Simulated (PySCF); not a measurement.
Run report: InH$_{2}$Cl, single-point calculation

System: InH$_{2}$Cl.
Method: RPA (PBE)/STO-3G, RKS (PySCF 2.14.0).

A bond length was changed on purpose from its optimised value.

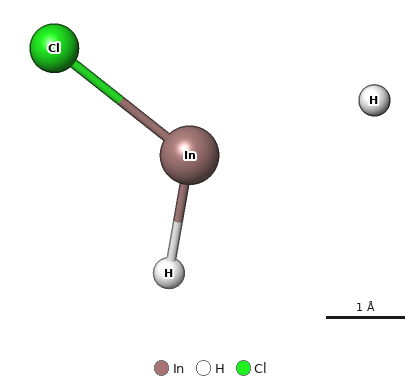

**Figure 1.** The input geometry (ball-and-stick view, seen at a tilt). Sticks mark near contacts.

## Key numbers

```csv
quantity,value
outcome,converged
total energy,−6138.658666 hartree
SCF energy,−6140.388715 hartree
correlation energy,−0.130284 hartree
basis functions,38
HOMO of the SCF reference,−3.27 eV
LUMO of the SCF reference,0.32 eV
hardware,"1 thread of Intel Xeon @ 2.90GHz (Ice Lake), 16 GiB of memory available, shared host"
wall time,6 s
peak memory,0.27 GiB
```

Also noted for this run: no relativistic term for heavy atoms.

## The input (job.py)
```python
from pyscf import gto, dft
from pyscf.gw.rpa import RPA

system = gto.Mole()
system.atom = 'geometry.xyz'
system.spin = 0
system.charge = 0
system.basis = 'sto-3g'
system.verbose = 4
system.max_memory = 1860
system.build()

myscf = dft.RKS(system, xc='pbe')
myscf.grids.level = 5
myscf.conv_tol = 1e-10
myscf.kernel()
if not myscf.converged:
    myscf = myscf.newton().run(myscf.mo_coeff, myscf.mo_occ)

rpa = RPA(myscf, frozen=23)
rpa.kernel()
e_exx = myscf.to_hf().energy_tot(myscf.make_rdm1())
etot = e_exx + rpa.e_corr
print(f'total energy: {etot:.8f} hartree')
```

## File geometry.xyz
```
4

In     0.482872    -0.632496     0.009380
H      2.195672    -0.648966     0.021120
H     -0.755080     1.618480    -0.019870
Cl    -0.685478    -2.588066     0.018620
```

Launched with:
```bash
OMP_NUM_THREADS=1 python job.py
```

## The program's output
```
PySCF version 2.14.0

[INPUT] num. atoms = 4
[INPUT] num. electrons = 68
[INPUT] charge = 0
[INPUT] spin (= nelec alpha-beta = 2S) = 0
[INPUT] symmetry False subgroup None
[INPUT] Mole.unit = angstrom
[INPUT] Symbol           X                Y                Z      unit          X                Y                Z       unit  Magmom
[INPUT]  1 In     0.482872000000  -0.632496000000   0.009380000000 AA    0.912495833221  -1.195244214883   0.017725631048 Bohr   0.0
[INPUT]  2 H      2.195672000000  -0.648966000000   0.021120000000 AA    4.149218739376  -1.226368004154   0.039911015751 Bohr   0.0
[INPUT]  3 H     -0.755080000000   1.618480000000  -0.019870000000 AA   -1.426894402137   3.058483938086  -0.037548858095 Bohr   0.0
[INPUT]  4 Cl    -0.685478000000  -2.588066000000   0.018620000000 AA   -1.295365684415  -4.890735932299   0.035186700439 Bohr   0.0

nuclear repulsion = 223.604628251612
number of shells = 18
number of NR pGTOs = 114
number of NR cGTOs = 38
basis = sto-3g
ecp = {}

******** <class 'pyscf.dft.rks.RKS'> ********
method = RKS
initial guess = minao
damping factor = 0
level_shift factor = 0
DIIS = <class 'pyscf.scf.diis.CDIIS'>
diis_start_cycle = 1
diis_space = 8
diis_damp = 0
SCF conv_tol = 1e-10
SCF conv_tol_grad = None
SCF max_cycles = 50
direct_scf = True
direct_scf_tol = 1e-13
XC library pyscf.dft.libxc version 7.0.0
    S. Lehtola, C. Steigemann, M. J.T. Oliveira, and M. A.L. Marques.,  SoftwareX 7, 1–5 (2018)
XC functionals = pbe
    J. P. Perdew, K. Burke, and M. Ernzerhof.,  Phys. Rev. Lett. 77, 3865 (1996)
    J. P. Perdew, K. Burke, and M. Ernzerhof.,  Phys. Rev. Lett. 78, 1396 (1997)
    J. P. Perdew, K. Burke, and M. Ernzerhof.,  Phys. Rev. Lett. 77, 3865 (1996)
    J. P. Perdew, K. Burke, and M. Ernzerhof.,  Phys. Rev. Lett. 78, 1396 (1997)
radial grids:
    Treutler-Ahlrichs [JCP 102, 346 (1995); DOI:10.1063/1.469408] (M4) radial grids

becke partition: Becke, JCP 88, 2547 (1988); DOI:10.1063/1.454033
pruning grids: <function nwchem_prune>
grids dens level: 5
symmetrized grids: False
atomic radii adjust function: <function treutler_atomic_radii_adjust>
small_rho_cutoff = 0
Set gradient conv threshold to 1e-05
Initial guess from minao.
tot grids = 137456
init E= -6125.30994115932
  HOMO = -0.491722665619177  LUMO = -0.380211784500583  gap/eV = 3.03437
cycle= 1 E= -6140.22375413619  delta_E= -14.9  |g|= 0.455  |ddm|= 2.31
  HOMO = 0.0100612083820509  LUMO = 0.0547063864218073  gap/eV = 1.21486
cycle= 2 E= -6139.93366876837  delta_E= 0.29  |g|= 0.716  |ddm|= 3.12
  HOMO = -0.131492024629195  LUMO = 0.00818650227188189  gap/eV = 3.80085
cycle= 3 E= -6140.38260413957  delta_E= -0.449  |g|= 0.0936  |ddm|= 2.35
  HOMO = -0.108073063474245  LUMO = 0.00988660746129377  gap/eV = 3.20985
cycle= 4 E= -6140.37355878491  delta_E= 0.00905  |g|= 0.138  |ddm|= 0.619
  HOMO = -0.118855778532486  LUMO = 0.0111162239065686  gap/eV = 3.53672
cycle= 5 E= -6140.38831502043  delta_E= -0.0148  |g|= 0.0228  |ddm|= 0.332
  HOMO = -0.119546387334579  LUMO = 0.0111854096362847  gap/eV = 3.55739
cycle= 6 E= -6140.38859102028  delta_E= -0.000276  |g|= 0.0128  |ddm|= 0.0459
  HOMO = -0.120062995407236  LUMO = 0.0117585207826001  gap/eV = 3.58705
cycle= 7 E= -6140.38871270264  delta_E= -0.000122  |g|= 0.00163  |ddm|= 0.0304
  HOMO = -0.120081923755742  LUMO = 0.0117344964169813  gap/eV = 3.58691
cycle= 8 E= -6140.38871440928  delta_E= -1.71e-06  |g|= 0.000755  |ddm|= 0.00379
  HOMO = -0.120108733541679  LUMO = 0.0117962970341402  gap/eV = 3.58932
cycle= 9 E= -6140.38871483325  delta_E= -4.24e-07  |g|= 2.62e-05  |ddm|= 0.00205
  HOMO = -0.120106361332918  LUMO = 0.0117950317908683  gap/eV = 3.58922
cycle= 10 E= -6140.38871483378  delta_E= -5.29e-10  |g|= 3.61e-07  |ddm|= 7.06e-05
  HOMO = -0.120106322433375  LUMO = 0.0117950666313673  gap/eV = 3.58922
cycle= 11 E= -6140.38871483377  delta_E= 7.28e-12  |g|= 8e-08  |ddm|= 1.17e-06
  HOMO = -0.120106314550851  LUMO = 0.0117950473296152  gap/eV = 3.58922
```

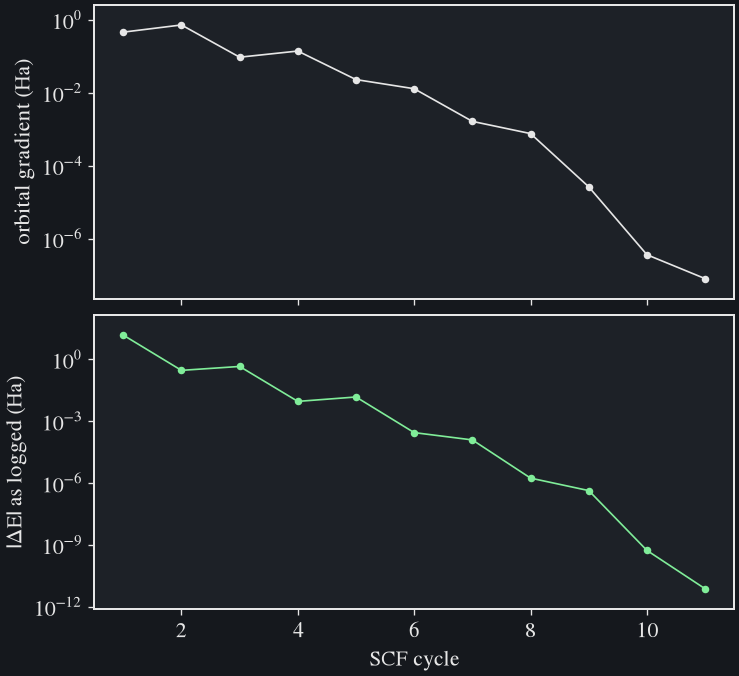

**Figure 2.** Convergence of the self-consistent field: orbital gradient and size of the energy change against the SCF cycle. The residual falls almost steadily, with no more than small rises.

```
Extra cycle  E= -6140.38871483377  delta_E= 7.28e-12  |g|= 2.28e-07  |ddm|= 8.02e-07
converged SCF energy = -6140.38871483377
ETB for Cl: l = 0, exps = 0.465048282 * 2^n , n = 0..11
ETB for Cl: l = 1, exps = 0.465048282 * 2^n , n = 0..9
ETB for Cl: l = 2, exps = 0.465048282 * 2^n , n = 0..7
ETB for H: l = 0, exps = 0.3377108 * 2^n , n = 0..4
ETB for In: l = 0, exps = 0.2696712528 * 2^n , n = 0..15
ETB for In: l = 1, exps = 0.2696712528 * 2^n , n = 0..13
ETB for In: l = 2, exps = 0.2696712528 * 2^n , n = 0..11
ETB for In: l = 3, exps = 0.6831828197403106 * 2^n , n = 0..8
ETB for In: l = 4, exps = 1.7307694474 * 2^n , n = 0..6

WARN: Even tempered Gaussians are generated as DF auxbasis for  In

******** <class 'pyscf.gw.rpa.RPA'> ********
method = RPA
nocc = 11  nmo = 15
frozen orbitals = 23
mem_avail = 1687.72  mem_blk = 0.01  auxlen = 334

******** <class 'pyscf.df.df.DF'> ********
auxbasis = auxmol.basis = {'Cl': 'def2-svp-ri', 'H': 'def2-svp-ri', 'In': [[0, [np.float64(8836.5876117504), 1]], [0, [np.float64(4418.2938058752), 1]], [0, [np.float64(2209.1469029376), 1]], [0, [np.float64(1104.5734514688), 1]], [0, [np.float64(552.2867257344), 1]], [0, [np.float64(276.1433628672), 1]], [0, [np.float64(138.0716814336), 1]], [0, [np.float64(69.0358407168), 1]], [0, [np.float64(34.5179203584), 1]], [0, [np.float64(17.2589601792), 1]], [0, [np.float64(8.6294800896), 1]], [0, [np.float64(4.3147400448), 1]], [0, [np.float64(2.1573700224), 1]], [0, [np.float64(1.0786850112), 1]], [0, [np.float64(0.5393425056), 1]], [0, [np.float64(0.2696712528), 1]], [1, [np.float64(2209.1469029376), 1]], [1, [np.float64(1104.5734514688), 1]], [1, [np.float64(552.2867257344), 1]], [1, [np.float64(276.1433628672), 1]], [1, [np.float64(138.0716814336), 1]], [1, [np.float64(69.0358407168), 1]], [1, [np.float64(34.5179203584), 1]], [1, [np.float64(17.2589601792), 1]], [1, [np.float64(8.6294800896), 1]], [1, [np.float64(4.3147400448), 1]], [1, [np.float64(2.1573700224), 1]], [1, [np.float64(1.0786850112), 1]], [1, [np.float64(0.5393425056), 1]], [1, [np.float64(0.2696712528), 1]], [2, [np.float64(552.2867257344), 1]], [2, [np.float64(276.1433628672), 1]], [2, [np.float64(138.0716814336), 1]], [2, [np.float64(69.0358407168), 1]], [2, [np.float64(34.5179203584), 1]], [2, [np.float64(17.2589601792), 1]], [2, [np.float64(8.6294800896), 1]], [2, [np.float64(4.3147400448), 1]], [2, [np.float64(2.1573700224), 1]], [2, [np.float64(1.0786850112), 1]], [2, [np.float64(0.5393425056), 1]], [2, [np.float64(0.2696712528), 1]], [3, [np.float64(174.8948018535195), 1]], [3, [np.float64(87.44740092675976), 1]], [3, [np.float64(43.72370046337988), 1]], [3, [np.float64(21.86185023168994), 1]], [3, [np.float64(10.93092511584497), 1]], [3, [np.float64(5.465462557922485), 1]], [3, [np.float64(2.7327312789612423), 1]], [3, [np.float64(1.3663656394806212), 1]], [3, [np.float64(0.6831828197403106), 1]], [4, [np.float64(110.7692446336), 1]], [4, [np.float64(55.3846223168), 1]], [4, [np.float64(27.6923111584), 1]], [4, [np.float64(13.8461555792), 1]], [4, [np.float64(6.9230777896), 1]], [4, [np.float64(3.4615388948), 1]], [4, [np.float64(1.7307694474), 1]]]}
Lowest orbital energy difference:  1.3190e-01
E(RPA) = -6138.47050632799  E_corr = -0.130283792600068  E_hf = -6138.34022253539
total energy: -6138.65866552 hartree
```

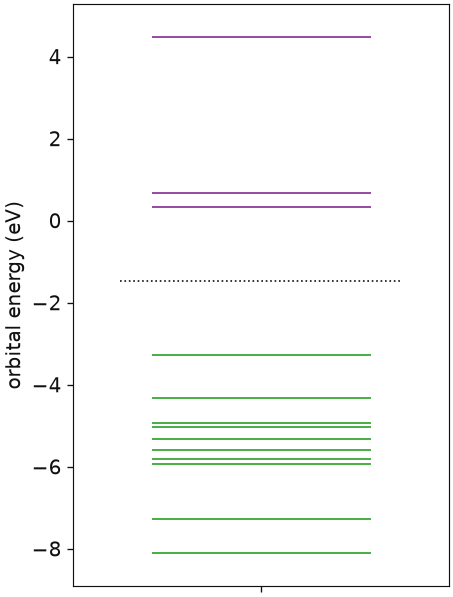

**Figure 3.** Orbital energies near the frontier (SCF reference); the dotted line parts filled from empty levels, and levels within 0.02 eV of each other stand side by side. Highest filled −3.27 eV, lowest empty 0.32 eV, 3.59 eV apart.
